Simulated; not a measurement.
# Run report: Si₅₂O, geometry relaxation (part 1 of 4)

The run: geometry relaxation of Si₅₂O (defect cell, 53 atoms in the cell). Method and program: DFT PBE, scalar-relativistic, plane waves, PAW, no spin polarisation.

The structure derives from an entry of the Crystallography Open Database. Figures and captions count atoms from 1; the log counts them from 0 in places.

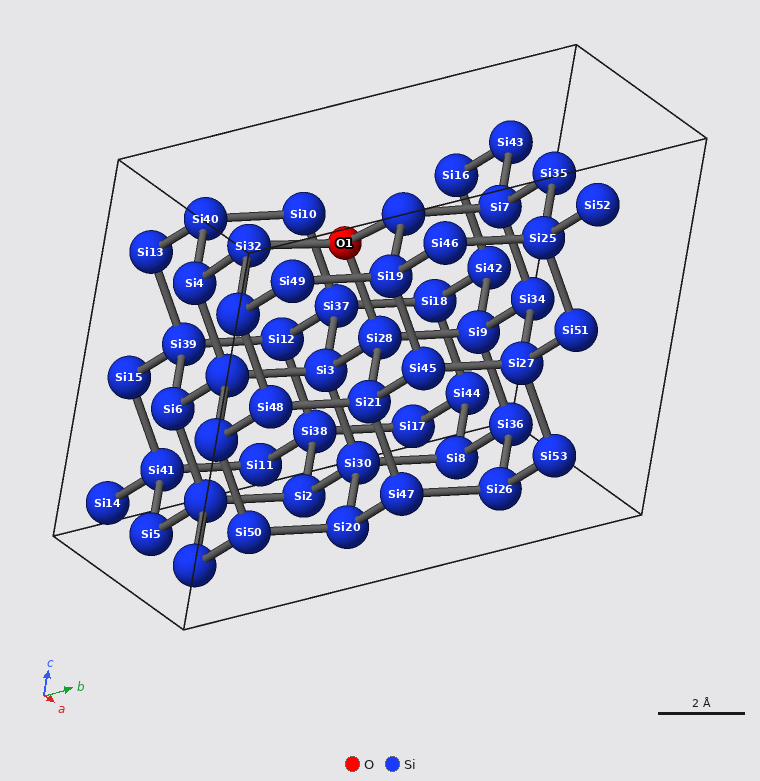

**Figure 1.** The input geometry (ball-and-stick view of the cell of the calculation, seen slightly off an axis; atoms are numbered from 1 in the order of the input). Near neighbours in the crystal (not all of them lie inside the picture): O has 3 Si at 2.31 to 2.42 Å; Si has 4 Si at 2.28 to 2.45 Å; Si has 3 Si at 2.37 Å; Si has 1 O at 2.31 to 2.42 Å and 3 Si at 2.28 to 2.45 Å.

## Input file
```yaml
crystal:
  lattice:
    - [8.2045149731, 0.0, -8.2045149731]
    - [0.0, 8.2045149731, -8.2045149731]
    - [8.2045149731, 8.2045149731, 0.0]
  atoms:
    - { symbol: O, position: [0.413793919, 0.4113608907, 0.7559160143] }
    - { symbol: Si, position: [0.4166666667, 0.4166666667, 0.0833333333] }
    - { symbol: Si, position: [0.4166666667, 0.4166666667, 0.4166666667] }
    - { symbol: Si, position: [0.4166666667, 0.0833333333, 0.75] }
    - { symbol: Si, position: [0.4166666667, 0.0833333333, 0.0833333333] }
    - { symbol: Si, position: [0.4166666667, 0.0833333333, 0.4166666667] }
    - { symbol: Si, position: [0.4166666667, 0.75, 0.75] }
    - { symbol: Si, position: [0.4166666667, 0.75, 0.0833333333] }
    - { symbol: Si, position: [0.4166666667, 0.75, 0.4166666667] }
    - { symbol: Si, position: [0.0833333333, 0.4166666667, 0.75] }
    - { symbol: Si, position: [0.0833333333, 0.4166666667, 0.0833333333] }
    - { symbol: Si, position: [0.0833333333, 0.4166666667, 0.4166666667] }
    - { symbol: Si, position: [0.0833333333, 0.0833333333, 0.75] }
    - { symbol: Si, position: [0.0833333333, 0.0833333333, 0.0833333333] }
    - { symbol: Si, position: [0.0833333333, 0.0833333333, 0.4166666667] }
    - { symbol: Si, position: [0.0833333333, 0.75, 0.75] }
    - { symbol: Si, position: [0.0833333333, 0.75, 0.0833333333] }
    - { symbol: Si, position: [0.0833333333, 0.75, 0.4166666667] }
    - { symbol: Si, position: [0.75, 0.4166666667, 0.75] }
    - { symbol: Si, position: [0.75, 0.4166666667, 0.0833333333] }
    - { symbol: Si, position: [0.75, 0.4166666667, 0.4166666667] }
    - { symbol: Si, position: [0.75, 0.0833333333, 0.75] }
    - { symbol: Si, position: [0.75, 0.0833333333, 0.0833333333] }
    - { symbol: Si, position: [0.75, 0.0833333333, 0.4166666667] }
    - { symbol: Si, position: [0.75, 0.75, 0.75] }
    - { symbol: Si, position: [0.75, 0.75, 0.0833333333] }
    - { symbol: Si, position: [0.75, 0.75, 0.4166666667] }
    - { symbol: Si, position: [0.504403481, 0.4984639329, 0.5008041514] }
    - { symbol: Si, position: [0.5005301832, 0.5048515202, 0.8258910175] }
    - { symbol: Si, position: [0.5, 0.5, 0.1666666667] }
    - { symbol: Si, position: [0.5, 0.1666666667, 0.5] }
    - { symbol: Si, position: [0.4915523396, 0.16770262, 0.8427914062] }
    - { symbol: Si, position: [0.5, 0.1666666667, 0.1666666667] }
    - { symbol: Si, position: [0.5, 0.8333333333, 0.5] }
    - { symbol: Si, position: [0.5, 0.8333333333, 0.8333333333] }
    - { symbol: Si, position: [0.5, 0.8333333333, 0.1666666667] }
    - { symbol: Si, position: [0.1666666667, 0.5, 0.5] }
    - { symbol: Si, position: [0.1666666667, 0.5, 0.1666666667] }
    - { symbol: Si, position: [0.1666666667, 0.1666666667, 0.5] }
    - { symbol: Si, position: [0.1666666667, 0.1666666667, 0.8333333333] }
    - { symbol: Si, position: [0.1666666667, 0.1666666667, 0.1666666667] }
    - { symbol: Si, position: [0.1666666667, 0.8333333333, 0.5] }
    - { symbol: Si, position: [0.1666666667, 0.8333333333, 0.8333333333] }
    - { symbol: Si, position: [0.1666666667, 0.8333333333, 0.1666666667] }
    - { symbol: Si, position: [0.8333333333, 0.5, 0.5] }
    - { symbol: Si, position: [0.8333333333, 0.5, 0.8333333333] }
    - { symbol: Si, position: [0.8333333333, 0.5, 0.1666666667] }
    - { symbol: Si, position: [0.8333333333, 0.1666666667, 0.5] }
    - { symbol: Si, position: [0.8333333333, 0.1666666667, 0.8333333333] }
    - { symbol: Si, position: [0.8333333333, 0.1666666667, 0.1666666667] }
    - { symbol: Si, position: [0.8333333333, 0.8333333333, 0.5] }
    - { symbol: Si, position: [0.8333333333, 0.8333333333, 0.8333333333] }
    - { symbol: Si, position: [0.8333333333, 0.8333333333, 0.1666666667] }
  host:
    lattice:
      - [0.0, 2.7348383244, 2.7348383244]
      - [2.7348383244, 0.0, 2.7348383244]
      - [2.7348383244, 2.7348383244, 0.0]
    atoms:
      - { symbol: Si, position: [0.75, 0.75, 0.75] }
      - { symbol: Si, position: [0.5, 0.5, 0.5] }
basis:
  ecutwfc: 420
  xc_grid: 2
kpoints:
  mp_grid: { grid: [2, 2, 2], shift: [0.0, 0.0, 0.0] }
hamiltonian:
  xc: pbe
scf:
  occupations: { method: gaussian, width: 0.01 }
output:
  forces: true
  stress: false
  eigenvalues: true
  charged_corrections:
    defect_position: [0.41666667, 0.41666667, 0.75]
    epsilon: [[12.9813, 0.0, 0.0], [0.0, 12.9813, 0.0], [0.0, 0.0, 12.9813]]
  write_density: true
  write_potential: true
  elf: true
  volumetric_format: npy
relax:
  adjacent_minimum: "off"
  f_tol: 0.025
  max_steps: 60
```

Hardware: 8 threads of Arm Neoverse V2, 24 GiB of memory available, shared host.

Launch command:
```bash
dft run input.yaml --threads 8 --pin off --max-ram 22528MiB --backend cpu --events-out ev --progress --plain --runs-dir out
```

## What the program printed
```
Engine: dft, aarch64-unknown-linux-gnu
Pseudopotentials: kind: paw
Pseudopotential: O, paw, valence charge 6, recommended cutoff 420 eV (normal), O.paw
Pseudopotential: Si, paw, valence charge 4, recommended cutoff 420 eV (normal), Si.paw
Functional definition: PBE
  parameter kappa = 0.804
  parameter beta = 0.06672455060314922
  exchange = pbe_x(kappa = kappa, mu = beta*pi^2/3)
  correlation = pbe_c(beta = beta)
Crystal: 53 atoms, lattice volume = 1104.559 Å³
Basis set: ecut = 420 eV, 21595 PW (Γ), exchange–correlation on 160×160×160 points (8 copies of the dense FFT grid, shifted against one another)
Bands: 160, of which v1, the nominal top of the filled ones, is band 107 counted from 1 (106 counted from 0)
Symmetry: 1 space group operations
Space group: P1 (ITA 1), of the structure as read, at distance tolerance 1.0e-4 Å
k-points: 8
Non-local potential: O, projectors of the file, l = 0: 2, l = 1: 2, l = 2: 1
Non-local potential: Si, projectors of the file, l = 0: 2, l = 1: 2, l = 2: 2
PAW form: soft (Blöchl's): semilocal exchange-correlation on the pseudo side does not see the compensation charge
PAW one-centre angular grid: O, 110 points (default); XC on 64 Gauss nodes
PAW one-centre angular grid: Si, 110 points (default); XC on 64 Gauss nodes
Initial density: superposition of atomic densities (neutral atoms: chi_scale 0, normalization atom), corrected by the library's trained network
Initial wavefunctions: pseudopotential atomic-orbital guess
Functional: x = pbe(κ = 0.804, μ = 0.2195149727645171), c = pbe(β = 0.06672455060314922)
SCF iter   1: F=—  HF=-33623.314616 eV  |F-HF|=—  |Δ(HF+E_count)|=         —  Δρ=1.73e-3  dr2=9.12e-2  ethr=1.77e-3  ⟨swp⟩=6.4  Hψ=5899  notcnv=0  defer=228
preconditioner: auto → Resta (q_TF=auto, 2.075 Å⁻¹)  ε∞=5.5  [insulator: Δε(μ)=0.078 eV  Ē_g=7.665 eV  σ=0.010 eV  W_gap=1.00  n_scr=168 (ndim 8)  ℏωp=16.3 eV  f_vac=0.000  D(μ)=0.00/eV (n_scr^D=0)  ε∞_Penn≈5.5]
SCF iter   2: F=—  HF=-33623.306644 eV  |F-HF|=—  |Δ(HF+E_count)|=   7.97e-3  Δρ=9.20e-4  dr2=2.48e-2  ethr=4.26e-5  ⟨swp⟩=2.0  Hψ=1578  notcnv=0  defer=361
SCF iter   3: F=—  HF=-33623.303072 eV  |F-HF|=—  |Δ(HF+E_count)|=   3.57e-3  Δρ=1.65e-4  dr2=5.69e-4  ethr=1.16e-5  ⟨swp⟩=3.0  Hψ=1539  notcnv=0  defer=367
SCF iter   4: F=—  HF=-33623.303485 eV  |F-HF|=—  |Δ(HF+E_count)|=   4.13e-4  Δρ=4.02e-5  dr2=6.99e-5  ethr=2.66e-7  ⟨swp⟩=2.0  Hψ=1636  notcnv=0  defer=367
iter 5 did not close the SCF: its close was put off for the readings that it lacked (scf_convergence_deferred on its scf_iter line)
SCF iter   5: F=-33623.303498 eV  HF=-33623.303497 eV  |F-HF|=8.62e-7  |Δ(HF+E_count)|=   1.27e-5  Δρ=1.58e-5  dr2=6.30e-6  ethr=3.27e-8  ⟨swp⟩=2.0  Hψ=1400  notcnv=0  defer=367
SCF iter   6: F=-33623.303501 eV  HF=-33623.303501 eV  |F-HF|=7.08e-8  |Δ(HF+E_count)|=   3.21e-6  Δρ=3.53e-6  dr2=3.48e-7  ethr=2.94e-9  ⟨swp⟩=19.5  Hψ=12573  notcnv=0
SCF 1 converged in 6 iterations: F = -33623.303501 eV  dr2 = 3.48e-7
  greatest PAW one-centre occupation: 0.877 electrons in one spin orbital (limit 2), on the O atom at site 0 (counted from 0), in its partial waves of l = 0
relax step   1: F+E_penalty+E_count = -33623.30350072 eV  Δ(F+E_penalty+E_count) = +0.000e0 eV  max|allowed force component| = 1.980e0 eV/Å  Δτ_max = 0.0000 Å  (6 SCF iters, dr2 threshold 1.56e-5 eV, accepted)
Initial density: handed on by an earlier stage of this run
Initial wavefunctions: those handed on with the density
iter 1 solved again at ethr=2.59e-4 eV; its pass at ethr=3.10e-3 eV (dr2=5.54e-1 eV) is discarded
SCF iter   1: F=—  HF=-33624.409420 eV  |F-HF|=—  |Δ(HF+E_count)|=         —  Δρ=7.86e-3  dr2=5.34e-1  ethr=2.59e-4  ⟨swp⟩=1.5  Hψ=4268  notcnv=0  defer=368
preconditioner: auto → Resta (q_TF=auto, 2.075 Å⁻¹)  ε∞=5.5  [insulator: Δε(μ)=0.192 eV  Ē_g=7.682 eV  σ=0.010 eV  W_gap=1.00  n_scr=168 (ndim 8)  ℏωp=16.3 eV  f_vac=0.000  D(μ)=0.00/eV (n_scr^D=0)  ε∞_Penn≈5.5]
SCF iter   2: F=—  HF=-33624.284300 eV  |F-HF|=—  |Δ(HF+E_count)|=   1.25e-1  Δρ=3.24e-3  dr2=9.54e-2  ethr=2.49e-4  ⟨swp⟩=2.8  Hψ=1825  notcnv=0  defer=368
SCF iter   3: F=—  HF=-33624.262965 eV  |F-HF|=—  |Δ(HF+E_count)|=   2.13e-2  Δρ=5.43e-4  dr2=3.37e-3  ethr=4.46e-5  ⟨swp⟩=2.9  Hψ=2119  notcnv=0  defer=368
SCF iter   4: F=—  HF=-33624.262931 eV  |F-HF|=—  |Δ(HF+E_count)|=   3.40e-5  Δρ=8.74e-5  dr2=1.31e-4  ethr=1.58e-6  ⟨swp⟩=2.4  Hψ=2206  notcnv=0  defer=367
iter 5 did not close the SCF: its close was put off for the readings that it lacked (scf_convergence_deferred on its scf_iter line)
SCF iter   5: F=-33624.262960 eV  HF=-33624.262958 eV  |F-HF|=2.39e-6  |Δ(HF+E_count)|=   2.68e-5  Δρ=2.80e-5  dr2=1.05e-5  ethr=6.10e-8  ⟨swp⟩=2.0  Hψ=1769  notcnv=0  defer=367
SCF iter   6: F=-33624.262964 eV  HF=-33624.262964 eV  |F-HF|=3.28e-7  |Δ(HF+E_count)|=   6.15e-6  Δρ=5.77e-6  dr2=5.72e-7  ethr=4.90e-9  ⟨swp⟩=17.4  Hψ=11808  notcnv=0
SCF 2 converged in 6 iterations: F = -33624.262964 eV  dr2 = 5.72e-7
  greatest PAW one-centre occupation: 0.873 electrons in one spin orbital (limit 2), on the O atom at site 0 (counted from 0), in its partial waves of l = 0
relax step   2: F+E_penalty+E_count = -33624.26296447 eV  Δ(F+E_penalty+E_count) = -9.595e-1 eV  max|allowed force component| = 1.383e0 eV/Å  Δτ_max = 0.1949 Å  (6 SCF iters, dr2 threshold 1.00e-4 eV, accepted)
iter 1 solved again at ethr=2.82e-4 eV; its pass at ethr=3.10e-3 eV (dr2=6.03e-1 eV) is discarded
SCF iter   1: F=—  HF=-33625.101309 eV  |F-HF|=—  |Δ(HF+E_count)|=         —  Δρ=7.95e-3  dr2=5.85e-1  ethr=2.82e-4  ⟨swp⟩=1.8  Hψ=4496  notcnv=0  defer=368
preconditioner: auto → Resta (q_TF=auto, 2.075 Å⁻¹)  ε∞=5.5  [insulator: Δε(μ)=0.250 eV  Ē_g=7.702 eV  σ=0.010 eV  W_gap=1.00  n_scr=168 (ndim 8)  ℏωp=16.3 eV  f_vac=0.000  D(μ)=0.00/eV (n_scr^D=0)  ε∞_Penn≈5.5]
SCF iter   2: F=—  HF=-33624.980819 eV  |F-HF|=—  |Δ(HF+E_count)|=   1.20e-1  Δρ=3.52e-3  dr2=1.28e-1  ethr=2.73e-4  ⟨swp⟩=2.8  Hψ=1815  notcnv=0  defer=368
SCF iter   3: F=—  HF=-33624.955961 eV  |F-HF|=—  |Δ(HF+E_count)|=   2.49e-2  Δρ=5.98e-4  dr2=5.87e-3  ethr=6.00e-5  ⟨swp⟩=2.9  Hψ=1872  notcnv=0  defer=368
SCF iter   4: F=—  HF=-33624.955944 eV  |F-HF|=—  |Δ(HF+E_count)|=   1.62e-5  Δρ=1.28e-4  dr2=2.02e-4  ethr=2.74e-6  ⟨swp⟩=2.6  Hψ=2240  notcnv=0  defer=367
iter 5 did not close the SCF: its close was put off for the readings that it lacked (scf_convergence_deferred on its scf_iter line)
SCF iter   5: F=-33624.955985 eV  HF=-33624.955983 eV  |F-HF|=2.69e-6  |Δ(HF+E_count)|=   3.82e-5  Δρ=4.42e-5  dr2=2.42e-5  ethr=9.44e-8  ⟨swp⟩=2.0  Hψ=1839  notcnv=0  defer=367
SCF iter   6: F=-33624.955995 eV  HF=-33624.955994 eV  |F-HF|=7.48e-7  |Δ(HF+E_count)|=   1.13e-5  Δρ=9.57e-6  dr2=1.44e-6  ethr=1.13e-8  ⟨swp⟩=17.4  Hψ=12491  notcnv=0
SCF 3 converged in 6 iterations: F = -33624.955995 eV  dr2 = 1.44e-6
  greatest PAW one-centre occupation: 0.869 electrons in one spin orbital (limit 2), on the O atom at site 0 (counted from 0), in its partial waves of l = 0
relax step   3: F+E_penalty+E_count = -33624.95599474 eV  Δ(F+E_penalty+E_count) = -6.930e-1 eV  max|allowed force component| = 3.985e-1 eV/Å  Δτ_max = 0.1949 Å  (6 SCF iters, dr2 threshold 1.00e-4 eV, accepted)
SCF iter   1: F=—  HF=-33625.194901 eV  |F-HF|=—  |Δ(HF+E_count)|=         —  Δρ=7.43e-3  dr2=4.41e-1  ethr=3.00e-3  ⟨swp⟩=4.0  Hψ=3000  notcnv=0  defer=365
preconditioner: auto → Resta (q_TF=auto, 2.075 Å⁻¹)  ε∞=5.4  [insulator: Δε(μ)=0.289 eV  Ē_g=7.714 eV  σ=0.010 eV  W_gap=1.00  n_scr=168 (ndim 8)  ℏωp=16.3 eV  f_vac=0.000  D(μ)=0.00/eV (n_scr^D=0)  ε∞_Penn≈5.4]
SCF iter   2: F=—  HF=-33625.110993 eV  |F-HF|=—  |Δ(HF+E_count)|=   8.39e-2  Δρ=3.33e-3  dr2=8.08e-2  ethr=2.06e-4  ⟨swp⟩=2.8  Hψ=2390  notcnv=0  defer=365
SCF iter   3: F=—  HF=-33625.099768 eV  |F-HF|=—  |Δ(HF+E_count)|=   1.12e-2  Δρ=5.43e-4  dr2=2.45e-3  ethr=3.78e-5  ⟨swp⟩=3.0  Hψ=1854  notcnv=0  defer=365
SCF iter   4: F=—  HF=-33625.100363 eV  |F-HF|=—  |Δ(HF+E_count)|=   5.95e-4  Δρ=1.30e-4  dr2=1.55e-4  ethr=1.14e-6  ⟨swp⟩=2.0  Hψ=1792  notcnv=0  defer=365
iter 5 did not close the SCF: its close was put off for the readings that it lacked (scf_convergence_deferred on its scf_iter line)
SCF iter   5: F=-33625.100380 eV  HF=-33625.100374 eV  |F-HF|=5.96e-6  |Δ(HF+E_count)|=   1.09e-5  Δρ=3.05e-5  dr2=1.18e-5  ethr=7.27e-8  ⟨swp⟩=2.0  Hψ=1771  notcnv=0  defer=365
SCF iter   6: F=-33625.100383 eV  HF=-33625.100382 eV  |F-HF|=3.72e-7  |Δ(HF+E_count)|=   8.60e-6  Δρ=6.56e-6  dr2=8.59e-7  ethr=5.53e-9  ⟨swp⟩=16.9  Hψ=11664  notcnv=0
SCF 4 converged in 6 iterations: F = -33625.100383 eV  dr2 = 8.59e-7
  greatest PAW one-centre occupation: 0.868 electrons in one spin orbital (limit 2), on the O atom at site 0 (counted from 0), in its partial waves of l = 0
relax step   4: F+E_penalty+E_count = -33625.10038269 eV  Δ(F+E_penalty+E_count) = -1.444e-1 eV  max|allowed force component| = 1.369e-1 eV/Å  Δτ_max = 0.1932 Å  (6 SCF iters, dr2 threshold 1.32e-5 eV, accepted)
SCF iter   1: F=—  HF=-33625.109753 eV  |F-HF|=—  |Δ(HF+E_count)|=         —  Δρ=9.56e-4  dr2=9.34e-3  ethr=1.11e-4  ⟨swp⟩=3.0  Hψ=2510  notcnv=0  defer=365
preconditioner: auto → Resta (q_TF=auto, 2.075 Å⁻¹)  ε∞=5.5  [insulator: Δε(μ)=0.293 eV  Ē_g=7.708 eV  σ=0.010 eV  W_gap=1.00  n_scr=168 (ndim 8)  ℏωp=16.3 eV  f_vac=0.000  D(μ)=0.00/eV (n_scr^D=0)  ε∞_Penn≈5.5]
SCF iter   2: F=—  HF=-33625.108599 eV  |F-HF|=—  |Δ(HF+E_count)|=   1.15e-3  Δρ=5.20e-4  dr2=2.40e-3  ethr=4.36e-6  ⟨swp⟩=1.6  Hψ=1477  notcnv=0  defer=365
SCF iter   3: F=—  HF=-33625.108351 eV  |F-HF|=—  |Δ(HF+E_count)|=   2.49e-4  Δρ=1.08e-4  dr2=1.05e-4  ethr=1.12e-6  ⟨swp⟩=2.1  Hψ=1563  notcnv=0  defer=365
SCF iter   4: F=—  HF=-33625.108758 eV  |F-HF|=—  |Δ(HF+E_count)|=   4.07e-4  Δρ=8.70e-5  dr2=7.94e-5  ethr=4.88e-8  ⟨swp⟩=2.4  Hψ=1774  notcnv=0  defer=365
SCF iter   5: F=—  HF=-33625.108743 eV  |F-HF|=—  |Δ(HF+E_count)|=   1.47e-5  Δρ=1.15e-5  dr2=1.79e-6  ethr=3.71e-8  ⟨swp⟩=2.0  Hψ=1771  notcnv=0  defer=365
SCF iter   6: F=-33625.108744 eV  HF=-33625.108744 eV  |F-HF|=9.03e-8  |Δ(HF+E_count)|=   9.96e-7  Δρ=3.42e-6  dr2=2.13e-7  ethr=7.26e-10  ⟨swp⟩=17.5  Hψ=11013  notcnv=0
SCF 5 converged in 6 iterations: F = -33625.108744 eV  dr2 = 2.13e-7
relax step   5: F+E_penalty+E_count = -33625.10874399 eV  Δ(F+E_penalty+E_count) = -8.361e-3 eV  max|allowed force component| = 3.381e-2 eV/Å  Δτ_max = 0.0303 Å  (6 SCF iters, dr2 threshold 1.55e-6 eV, accepted)
SCF iter   1: F=—  HF=-33625.110216 eV  |F-HF|=—  |Δ(HF+E_count)|=         —  Δρ=9.87e-4  dr2=6.39e-3  ethr=1.84e-5  ⟨swp⟩=3.9  Hψ=3395  notcnv=0  defer=365
preconditioner: auto → Resta (q_TF=auto, 2.075 Å⁻¹)  ε∞=5.5  [insulator: Δε(μ)=0.313 eV  Ē_g=7.707 eV  σ=0.010 eV  W_gap=1.00  n_scr=168 (ndim 8)  ℏωp=16.3 eV  f_vac=0.000  D(μ)=0.00/eV (n_scr^D=0)  ε∞_Penn≈5.5]
SCF iter   2: F=—  HF=-33625.109572 eV  |F-HF|=—  |Δ(HF+E_count)|=   6.45e-4  Δρ=5.06e-4  dr2=1.25e-3  ethr=2.99e-6  ⟨swp⟩=2.1  Hψ=2350  notcnv=0  defer=365
SCF iter   3: F=—  HF=-33625.109661 eV  |F-HF|=—  |Δ(HF+E_count)|=   8.92e-5  Δρ=2.14e-4  dr2=4.26e-4  ethr=5.83e-7  ⟨swp⟩=2.0  Hψ=1793  notcnv=0  defer=365
SCF iter   4: F=—  HF=-33625.109607 eV  |F-HF|=—  |Δ(HF+E_count)|=   5.36e-5  Δρ=5.56e-5  dr2=2.71e-5  ethr=1.99e-7  ⟨swp⟩=2.0  Hψ=1789  notcnv=0  defer=365
SCF iter   5: F=—  HF=-33625.110025 eV  |F-HF|=—  |Δ(HF+E_count)|=   4.17e-4  Δρ=1.19e-5  dr2=2.04e-6  ethr=1.27e-8  ⟨swp⟩=2.0  Hψ=1768  notcnv=0  defer=365
SCF iter   6: F=—  HF=-33625.110026 eV  |F-HF|=—  |Δ(HF+E_count)|=   1.36e-6  Δρ=3.30e-6  dr2=2.39e-7  ethr=9.52e-10  ⟨swp⟩=2.0  Hψ=1771  notcnv=0  defer=365
SCF iter   7: F=-33625.110026 eV  HF=-33625.110026 eV  |F-HF|=1.88e-9  |Δ(HF+E_count)|=   1.79e-7  Δρ=1.00e-6  dr2=2.93e-8  ethr=4.67e-11  ⟨swp⟩=17.1  Hψ=10340  notcnv=0
SCF 6 converged in 7 iterations: F = -33625.110026 eV  dr2 = 2.93e-8
relax step   6: F+E_penalty+E_count = -33625.11002618 eV  Δ(F+E_penalty+E_count) = -1.282e-3 eV  max|allowed force component| = 1.802e-2 eV/Å  Δτ_max = 0.0334 Å  (7 SCF iters, accepted)
```

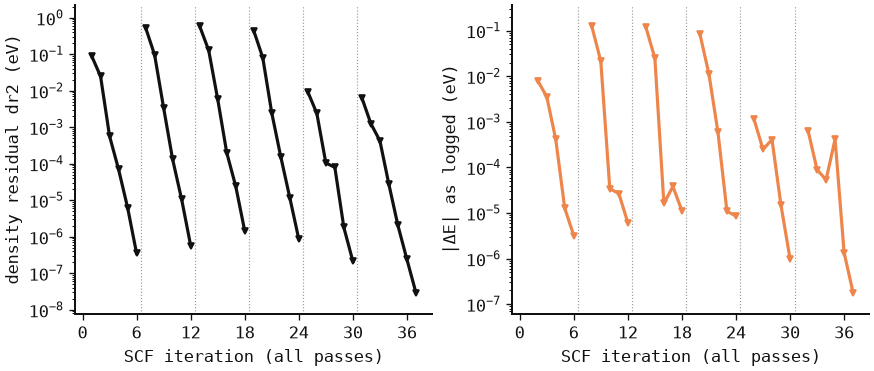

**Figure 2.** Convergence of the self-consistent field: density residual dr2 and size of the energy change against the SCF iteration. The dotted lines part the SCF passes of the relaxation: geometry steps, rejected trials and re-solves on a re-selected basis. The 6 passes take 6 to 7 iterations each, 37 in all.

Timing: the PBE relaxation behind this (53 atoms in its input) took 1.7 min (wall time) on 8 threads of Arm Neoverse V2. The machine was shared, and the program was a development build.
